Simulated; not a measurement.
# Which transitions make the dielectric constant of CsI?

CsI (space group Pm3̄m, No. 221), with a = 4.567 Å. The program computed the response with PBE, for independent particles, on a mesh of 4 × 4 × 4 k-points, with Gaussian lines of 0.25 eV full width.

All transitions between bands add to the electrons' share of the dielectric constant, ε∞, each weighted by the inverse of its energy.

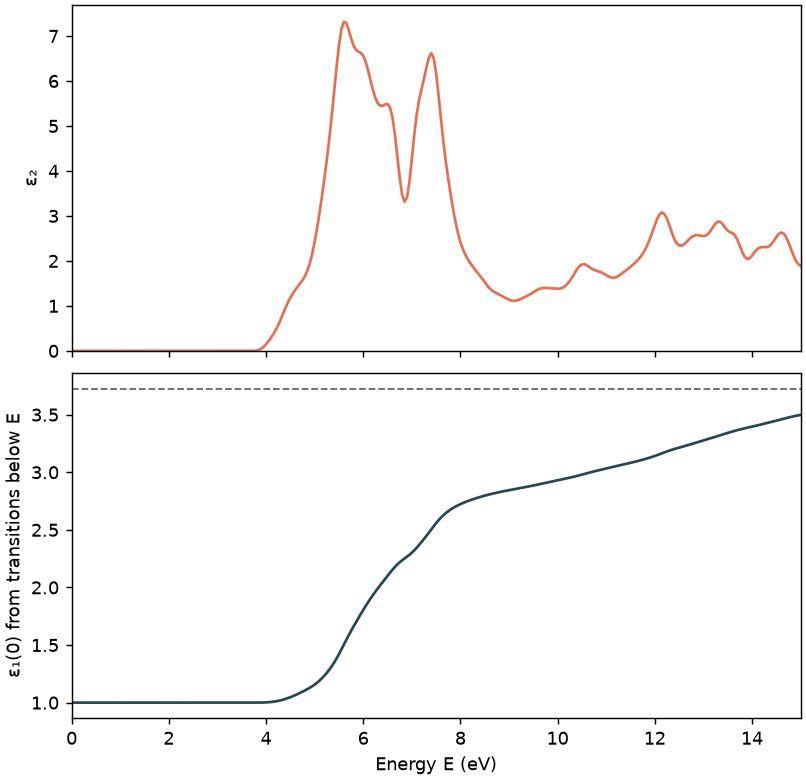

The lower curve adds up the transitions by ε₁(0) = 1 + (2/π) ∫ ε₂(E)/E dE, from zero to the energy on the axis. The dashed line marks where the run's own curve of ε₁ starts, 3.73. Half of what exceeds 1 is reached at 7.1 eV; transitions above 10 eV add 0.80. The integral ends at 3.50; the missing 0.23 belongs to transitions beyond the plot. Weighted with E instead of 1/E, the same integral counts electrons: up to 15 eV it comes to 12.0 electrons for each CsI.

Without local fields ε∞ as a rule comes out larger than with them. Excitons are missing, so measured absorption is stronger near its onset. Since PBE tends to underestimate gaps, a measured ε∞ is probably lower. Spin–orbit coupling, sizeable for I, isn't included.

Cost of the run (SCF and optical response, PBE, CsI, 2 atoms, k-mesh 5×5×5, cutoff 420 eV, dense mesh 4×4×4): 5.5 s of wall time on 4 threads of Arm Neoverse V1, shared host.
